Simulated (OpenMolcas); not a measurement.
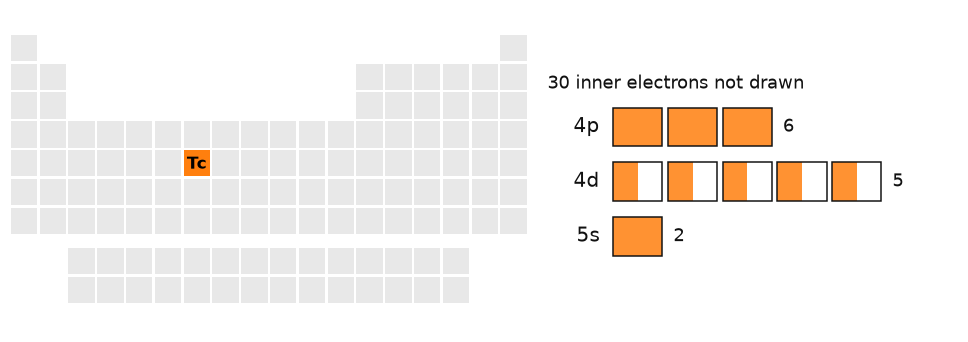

*Left, the place of technetium in the periodic table; right, the outer shells of the leading configuration of the lowest level: a box for each of the 2l + 1 orbitals, shaded by the share of the shell that is filled, with the electron count at the right.*

# Multiconfigurational calculation: Tc (part 1 of 2)

System: Tc.
Method: state-averaged RASSCF, active space 7 electrons in the shells 4d 5s 5p; RAS3 5p with at most 2 electrons, basis ANO-RCC-VDZP, DKH2 scalar Hamiltonian, spin-orbit coupling by RASSI with atomic mean-field integrals (OpenMolcas).

## Key numbers

- outcome: converged
- lowest level: 4d⁵ 5s² ⁶S₅/₂
- first excited level: 4d⁶ 5s ⁶D₉/₂, 4,855 cm⁻¹ (measured: 2,573)
- energy of the lowest spin-free term: −4282.48545 hartree
- energy of the lowest spin-orbit level: −4282.48597 hartree
- largest spread among components of a term: 0.0 cm⁻¹
- hardware: 1 thread of Intel Xeon (Sapphire Rapids), 192 GiB of memory available, shared host
- wall time: 4.4 min

## Notes

Against measured levels the run misses widely: 4d6 5s1 6D J = 9/2 comes out at 4,855 cm⁻¹ where 2,573 cm⁻¹ is measured. Without dynamic correlation the gaps between configurations can be off by an electronvolt or more. Limits: single d shell misplaces d against s configurations; only configurations of the active space are included; spin-free states above about 38,000 cm⁻¹ are left out of the spin-orbit step; levels of higher terms that fall inside the range are not drawn.

## Input file
```
&GATEWAY
Coord
1

Tc 0.0 0.0 0.0
Basis=ANO-RCC-VDZP
Group=XYZ
NoMove
AngMom=0.0 0.0 0.0
AMFI
&SEWARD
&RASSCF
FileOrb=start.orb
Symmetry=1
Spin=6
nActEl=7 0 0
Inactive=9 9
Ras2=6 0
CIRoot=6 6 1
SDav=6
CIMx=300
Iter=120 100
PrWF=0.3
OrbListing=Nothing
MaxOrb=0
Atom
>>> COPY $Project.JobIph JOBPRE
&RASSCF
FileOrb=start.orb
Symmetry=1
Spin=6
nActEl=7 0 2
Inactive=9 9
Ras2=6 0
Ras3=0 3
CIRoot=6 6 1
SDav=312
CIMx=300
Iter=120 100
PrWF=0.3
OrbListing=Nothing
MaxOrb=0
Thrs=2.0e-7 1.0e-1 5.0e-4
Atom
>>> COPY $Project.JobIph JOB001
&RASSCF
FileOrb=start.orb
Symmetry=1
Spin=4
nActEl=7 0 2
Inactive=9 9
Ras2=6 0
Ras3=0 3
CIRoot=96 96 1
SDav=1488
CIMx=300
Iter=120 100
PrWF=0.3
OrbListing=Nothing
MaxOrb=0
Thrs=2.0e-7 1.0e-1 5.0e-4
Atom
CIOnly
>>> COPY $Project.JobIph JOB002
&RASSCF
FileOrb=start.orb
Symmetry=1
Spin=2
nActEl=7 0 2
Inactive=9 9
Ras2=6 0
Ras3=0 3
CIRoot=102 102 1
SDav=2352
CIMx=300
Iter=120 100
PrWF=0.3
OrbListing=Nothing
MaxOrb=0
Thrs=2.0e-7 1.0e-1 5.0e-4
Atom
CIOnly
>>> COPY $Project.JobIph JOB003
&RASSCF
FileOrb=start.orb
Symmetry=2
Spin=6
nActEl=7 0 2
Inactive=9 9
Ras2=6 0
Ras3=0 3
CIRoot=38 38 1
SDav=108
CIMx=300
Iter=120 100
PrWF=0.3
OrbListing=Nothing
MaxOrb=0
Thrs=2.0e-7 1.0e-1 5.0e-4
Atom
>>> COPY $Project.JobIph JOB004
&RASSCF
FileOrb=start.orb
Symmetry=2
Spin=8
nActEl=7 0 2
Inactive=9 9
Ras2=6 0
Ras3=0 3
CIRoot=3 3 1
SDav=3
CIMx=300
Iter=120 100
PrWF=0.3
OrbListing=Nothing
MaxOrb=0
Thrs=2.0e-7 1.0e-1 5.0e-4
Atom
CIOnly
>>> COPY $Project.JobIph JOB005
&RASSCF
FileOrb=start.orb
Symmetry=2
Spin=4
nActEl=7 0 2
Inactive=9 9
Ras2=6 0
Ras3=0 3
CIRoot=102 102 1
SDav=672
CIMx=300
Iter=120 100
PrWF=0.3
OrbListing=Nothing
MaxOrb=0
Thrs=2.0e-7 1.0e-1 5.0e-4
Atom
CIOnly
>>> COPY $Project.JobIph JOB006
&RASSI
NrOfJobIphs=6 6 64 83 38 3 3
1 2 3 4 5 6
1 2 3 4 5 6 7 8 9 10 11 12 13 14 15 16 17 18 19 20 21 22 23 24 25 26 27
28 29 30 31 32 33 34 35 36 37 38 39 40 41 42 43 44 45 46 47 48 49 50 51
52 53 54 55 56 57 58 59 60 61 62 63 64
1 2 3 4 5 6 7 8 9 10 11 12 13 14 15 16 17 18 19 20 21 22 23 24 25 26 27
28 29 30 31 32 33 34 35 36 37 38 39 40 41 42 43 44 45 46 47 48 49 50 51
52 53 54 55 56 57 58 59 60 61 62 63 64 65 66 67 68 69 70 71 72 73 74 75
76 77 78 79 80 81 82 83
1 2 3 4 5 6 7 8 9 10 11 12 13 14 15 16 17 18 19 20 21 22 23 24 25 26 27
28 29 30 31 32 33 34 35 36 37 38
1 2 3
1 2 3
IphNames
JOB001
JOB002
JOB003
JOB004
JOB005
JOB006
EJob
SpinOrbit
DIPRint=1.0
SOCoupling=1000.0
Subsets=2
Property=9
'ANGMOM' 1 'ANGMOM' 2 'ANGMOM' 3 'MLTPL  1' 1 'MLTPL  1' 2 'MLTPL  1' 3
'AMFI' 1 'AMFI' 2 'AMFI' 3
SOProperty=3
'ANGMOM' 1 'ANGMOM' 2 'ANGMOM' 3
```

The file start.orb holds starting orbitals from an earlier step. A driver script formed the levels outside the program, from RASSI's spin-orbit matrix and the active-space energies, averaged over the components of each term or state.

Launched with:
```bash
OMP_NUM_THREADS=1 MOLCAS_MEM=1689 MOLCAS_PROJECT=a pymolcas a.inp > a.log  # once for each step of the input, in one work folder
```

## Output (extracts)
```
--- SEWARD ---
Basis set label: TC.ANO-RCC...6S5P3D1F.

      Electronic valence basis set:
      ------------------
      Associated Effective Charge  43.000000 au
      Associated Actual Charge     43.000000 au
      Nuclear Model: Point charge

      Shell  nPrim  nBasis  Cartesian Spherical Contaminant
         s      21       6        X
         p      18       5        X
         d      13       3                 X
         f       6       1                 X
                  Relativistic Douglas-Kroll-Hess integrals:
                    - DKH order of Hamiltonian: 2
                    - DKH order of Properties : 0
                  Atomic mean-field integrals
--- RASSCF ---
Wave function specifications:
      -----------------------------

      Number of closed shell electrons          36
      Number of electrons in active shells       7
      Max number of holes in RAS1 space          0
      Max nr of electrons in RAS3 space          2
      Number of inactive orbitals               18
      Number of active orbitals                  9
      Number of secondary orbitals              16
      Spin quantum number                      2.5
      State symmetry                             1
Orbital specifications:
      -----------------------

      Symmetry species                           1   2
                                                ag  au
      Frozen orbitals                            0   0
      Inactive orbitals                          9   9
      Active orbitals                            6   3
      RAS1 orbitals                              0   0
      RAS2 orbitals                              6   0
      RAS3 orbitals                              0   3
      Secondary orbitals                         6  10
      Deleted orbitals                           0   0
      Number of basis functions                 21  22
      Number of CSFs                           312
      Number of root(s) required                 6
      Iter CI   SX   CI       RASSCF       Energy    max ROT     max BLB   max BLB  Level Ln srch  Step   QN
          iter iter root      energy       change     param      element    value   shift minimum  type update
 Nr of preliminary CI iterations:   1
      Total energies have been shifted. Add                -4000.00 au
        1   1    3    0  -282.46425459    0.00E+00   1.69E-05   15  16 1  5.15E-06   0.17   0.00    SX    NO
        2   1    2    0  -282.46425459   -1.33E-10  -7.18E-06   15  16 1  2.57E-06   0.17   0.00    SX    NO
        3   1    2    0  -282.46425459   -2.46E-11   3.13E-06   15  16 1  9.54E-07   0.17   0.00    SX    NO
        4   1    2    0  -282.46425459    0.00E+00   1.29E-06   15  16 1  5.34E-07   0.17   0.00    SX    NO
      Convergence after  4 iterations
        5   1    2    0  -282.46425459   -2.73E-12   1.29E-06   15  16 1  1.86E-07   0.17   0.00    SX    NO
      Natural orbitals and occupation numbers for root  1
      sym 1:   0.996024   0.996024   0.996024   0.996024   0.996024   1.881343
      sym 2:   0.046179   0.046179   0.046179
      Natural orbitals and occupation numbers for root  2
      sym 1:   0.998191   0.998249   0.998230   0.998196   1.984533   0.991815
      sym 2:   0.017261   0.005999   0.007526
      Natural orbitals and occupation numbers for root  3
      sym 1:   0.998220   1.984530   0.998181   0.998215   0.998722   0.991345
      sym 2:   0.003251   0.013092   0.014443
::    RASSCF root number  1 Total energy:  -4282.48544770
::    RASSCF root number  2 Total energy:  -4282.46001597
::    RASSCF root number  3 Total energy:  -4282.46001597
::    RASSCF root number  4 Total energy:  -4282.46001597
::    RASSCF root number  5 Total energy:  -4282.46001597
::    RASSCF root number  6 Total energy:  -4282.46001597
--- RASSCF ---
Wave function specifications:
      -----------------------------

      Number of closed shell electrons          36
      Number of electrons in active shells       7
      Max number of holes in RAS1 space          0
      Max nr of electrons in RAS3 space          2
      Number of inactive orbitals               18
      Number of active orbitals                  9
      Number of secondary orbitals              16
      Spin quantum number                      1.5
      State symmetry                             1
Orbital specifications:
      -----------------------

      Symmetry species                           1   2
                                                ag  au
      Frozen orbitals                            0   0
      Inactive orbitals                          9   9
      Active orbitals                            6   3
      RAS1 orbitals                              0   0
      RAS2 orbitals                              6   0
      RAS3 orbitals                              0   3
      Secondary orbitals                         6  10
      Deleted orbitals                           0   0
      Number of basis functions                 21  22
      Number of CSFs                          1488
      Number of root(s) required                96
      Iter CI   SX   CI       RASSCF       Energy    max ROT     max BLB   max BLB  Level Ln srch  Step   QN
          iter iter root      energy       change     param      element    value   shift minimum  type update
 Nr of preliminary CI iterations:   1
        1   1    0    0 -4282.31370089    0.00E+00   0.00E+00   10  13 2 -1.57E-02*  0.00   0.00    SX    NO
      Natural orbitals and occupation numbers for root  1
      sym 1:   0.992410   1.877465   0.993688   0.839405   0.993487   1.221325
      sym 2:   0.024775   0.022957   0.034488
      Natural orbitals and occupation numbers for root  2
      sym 1:   0.835743   1.875293   0.992402   0.993567   0.993616   1.227158
      sym 2:   0.034561   0.023611   0.024048
      Natural orbitals and occupation numbers for root  3
      sym 1:   0.907354   0.992563   1.905818   0.993096   0.993926   1.125023
      sym 2:   0.033113   0.028296   0.020810
::    RASSCF root number  1 Total energy:  -4282.41699219
::    RASSCF root number  2 Total energy:  -4282.41699219
::    RASSCF root number  3 Total energy:  -4282.41699219
::    RASSCF root number  4 Total energy:  -4282.41699219
::    RASSCF root number  5 Total energy:  -4282.41699219
::    RASSCF root number  6 Total energy:  -4282.39538560
::    RASSCF root number  7 Total energy:  -4282.39538560
::    RASSCF root number  8 Total energy:  -4282.39538560
::    RASSCF root number  9 Total energy:  -4282.39393894
::    RASSCF root number 10 Total energy:  -4282.39393894
::    RASSCF root number 11 Total energy:  -4282.39393894
::    RASSCF root number 12 Total energy:  -4282.39393894
::    RASSCF root number 13 Total energy:  -4282.39393894
::    RASSCF root number 14 Total energy:  -4282.39393894
::    RASSCF root number 15 Total energy:  -4282.39393894
::    RASSCF root number 16 Total energy:  -4282.39393894
::    RASSCF root number 17 Total energy:  -4282.39393894
::    RASSCF root number 18 Total energy:  -4282.38441098
::    RASSCF root number 19 Total energy:  -4282.38441098
::    RASSCF root number 20 Total energy:  -4282.38441098
::    RASSCF root number 21 Total energy:  -4282.38441098
::    RASSCF root number 22 Total energy:  -4282.38441098
::    RASSCF root number 23 Total energy:  -4282.38441098
::    RASSCF root number 24 Total energy:  -4282.38441098
::    RASSCF root number 25 Total energy:  -4282.38441098
::    RASSCF root number 26 Total energy:  -4282.38441098
::    RASSCF root number 27 Total energy:  -4282.38441098
::    RASSCF root number 28 Total energy:  -4282.38441098
::    RASSCF root number 29 Total energy:  -4282.37994061
::    RASSCF root number 30 Total energy:  -4282.37994061
--- RASSCF ---
Wave function specifications:
      -----------------------------

      Number of closed shell electrons          36
      Number of electrons in active shells       7
      Max number of holes in RAS1 space          0
      Max nr of electrons in RAS3 space          2
      Number of inactive orbitals               18
      Number of active orbitals                  9
      Number of secondary orbitals              16
      Spin quantum number                      0.5
      State symmetry                             1
Orbital specifications:
      -----------------------

      Symmetry species                           1   2
                                                ag  au
      Frozen orbitals                            0   0
      Inactive orbitals                          9   9
      Active orbitals                            6   3
      RAS1 orbitals                              0   0
      RAS2 orbitals                              6   0
      RAS3 orbitals                              0   3
      Secondary orbitals                         6  10
      Deleted orbitals                           0   0
      Number of basis functions                 21  22
      Number of CSFs                          2352
      Number of root(s) required               102
      Iter CI   SX   CI       RASSCF       Energy    max ROT     max BLB   max BLB  Level Ln srch  Step   QN
          iter iter root      energy       change     param      element    value   shift minimum  type update
 Nr of preliminary CI iterations:   1
        1   1    0    0 -4282.33863707    0.00E+00   0.00E+00    9  13 2 -2.26E-02*  0.00   0.00    SX    NO
      Natural orbitals and occupation numbers for root  1
      sym 1:   1.244926   1.215901   0.973665   1.285357   1.059024   1.143546
      sym 2:   0.022754   0.026884   0.027944
      Natural orbitals and occupation numbers for root  2
      sym 1:   0.941822   1.231025   1.285912   1.158928   1.215784   1.088948
      sym 2:   0.022997   0.028202   0.026382
      Natural orbitals and occupation numbers for root  3
      sym 1:   1.020057   1.076895   1.313301   0.992689   1.333705   1.185772
      sym 2:   0.027387   0.023675   0.026519
::    RASSCF root number  1 Total energy:  -4282.35825154
::    RASSCF root number  2 Total energy:  -4282.35825154
::    RASSCF root number  3 Total energy:  -4282.35825154
::    RASSCF root number  4 Total energy:  -4282.35825154
::    RASSCF root number  5 Total energy:  -4282.35825154
::    RASSCF root number  6 Total energy:  -4282.35825154
::    RASSCF root number  7 Total energy:  -4282.35825154
::    RASSCF root number  8 Total energy:  -4282.35701297
::    RASSCF root number  9 Total energy:  -4282.35701297
::    RASSCF root number 10 Total energy:  -4282.35701297
::    RASSCF root number 11 Total energy:  -4282.35701297
::    RASSCF root number 12 Total energy:  -4282.35701297
::    RASSCF root number 13 Total energy:  -4282.35701297
::    RASSCF root number 14 Total energy:  -4282.35701297
::    RASSCF root number 15 Total energy:  -4282.35701297
::    RASSCF root number 16 Total energy:  -4282.35701297
::    RASSCF root number 17 Total energy:  -4282.35701297
::    RASSCF root number 18 Total energy:  -4282.35701297
::    RASSCF root number 19 Total energy:  -4282.35327046
::    RASSCF root number 20 Total energy:  -4282.35327046
::    RASSCF root number 21 Total energy:  -4282.35327046
::    RASSCF root number 22 Total energy:  -4282.35327046
::    RASSCF root number 23 Total energy:  -4282.35327046
::    RASSCF root number 24 Total energy:  -4282.35265222
::    RASSCF root number 25 Total energy:  -4282.35265222
::    RASSCF root number 26 Total energy:  -4282.35265222
::    RASSCF root number 27 Total energy:  -4282.35045467
::    RASSCF root number 28 Total energy:  -4282.35045467
::    RASSCF root number 29 Total energy:  -4282.35045467
::    RASSCF root number 30 Total energy:  -4282.35045467
--- RASSCF ---
Wave function specifications:
      -----------------------------

      Number of closed shell electrons          36
      Number of electrons in active shells       7
      Max number of holes in RAS1 space          0
      Max nr of electrons in RAS3 space          2
      Number of inactive orbitals               18
      Number of active orbitals                  9
      Number of secondary orbitals              16
      Spin quantum number                      2.5
      State symmetry                             2
Orbital specifications:
      -----------------------

      Symmetry species                           1   2
                                                ag  au
      Frozen orbitals                            0   0
      Inactive orbitals                          9   9
      Active orbitals                            6   3
      RAS1 orbitals                              0   0
      RAS2 orbitals                              6   0
      RAS3 orbitals                              0   3
      Secondary orbitals                         6  10
      Deleted orbitals                           0   0
      Number of basis functions                 21  22
      Number of CSFs                           108
      Number of root(s) required                38
      Iter CI   SX   CI       RASSCF       Energy    max ROT     max BLB   max BLB  Level Ln srch  Step   QN
          iter iter root      energy       change     param      element    value   shift minimum  type update
 Nr of preliminary CI iterations:   1
      Total energies have been shifted. Add                -4000.00 au
        1   1    4    0  -282.33303180    0.00E+00  -5.48E-04    9  15 1  1.07E-03*  0.17   0.00    SX    NO
        2   1    3    0  -282.33303265   -8.52E-07*  2.56E-04    9  15 1  1.44E-04   0.17   0.00    SX    NO
        3   1    3    0  -282.33303270   -5.03E-08  -9.32E-05    9  13 2  5.44E-05   0.17   0.00    SX    NO
        4   1    3    0  -282.33303271   -7.78E-09   4.23E-05   15  16 1  1.84E-05   0.17   0.00    SX    NO
      Convergence after  4 iterations
        5   1    3    0  -282.33303271   -1.11E-09   4.23E-05   15  16 1  7.06E-06   0.17   0.00    SX    NO
      Natural orbitals and occupation numbers for root  1
      sym 1:   1.017227   0.982442   0.982442   1.017227   1.052642   0.948020
      sym 2:   0.894314   0.052843   0.052843
      Natural orbitals and occupation numbers for root  2
      sym 1:   0.982442   1.052642   1.017227   1.017227   0.982442   0.948020
      sym 2:   0.052843   0.052843   0.894314
      Natural orbitals and occupation numbers for root  3
      sym 1:   1.017227   0.982442   1.017227   0.982442   1.052642   0.948020
      sym 2:   0.052843   0.894314   0.052843
::    RASSCF root number  1 Total energy:  -4282.38620805
::    RASSCF root number  2 Total energy:  -4282.38620805
::    RASSCF root number  3 Total energy:  -4282.38620805
::    RASSCF root number  4 Total energy:  -4282.33827076
::    RASSCF root number  5 Total energy:  -4282.33827076
::    RASSCF root number  6 Total energy:  -4282.33827076
::    RASSCF root number  7 Total energy:  -4282.33827076
::    RASSCF root number  8 Total energy:  -4282.33827076
::    RASSCF root number  9 Total energy:  -4282.33098242
::    RASSCF root number 10 Total energy:  -4282.33098242
::    RASSCF root number 11 Total energy:  -4282.33098242
::    RASSCF root number 12 Total energy:  -4282.33098242
::    RASSCF root number 13 Total energy:  -4282.33098242
::    RASSCF root number 14 Total energy:  -4282.33098242
::    RASSCF root number 15 Total energy:  -4282.33098242
::    RASSCF root number 16 Total energy:  -4282.33098242
::    RASSCF root number 17 Total energy:  -4282.33098242
::    RASSCF root number 18 Total energy:  -4282.33043340
::    RASSCF root number 19 Total energy:  -4282.33043340
::    RASSCF root number 20 Total energy:  -4282.33043340
::    RASSCF root number 21 Total energy:  -4282.33043340
::    RASSCF root number 22 Total energy:  -4282.33043340
::    RASSCF root number 23 Total energy:  -4282.33043340
::    RASSCF root number 24 Total energy:  -4282.33043340
::    RASSCF root number 25 Total energy:  -4282.32291036
::    RASSCF root number 26 Total energy:  -4282.32291036
::    RASSCF root number 27 Total energy:  -4282.32291036
::    RASSCF root number 28 Total energy:  -4282.32291036
::    RASSCF root number 29 Total energy:  -4282.32291036
::    RASSCF root number 30 Total energy:  -4282.32291036
```

(Continued in part 2.)
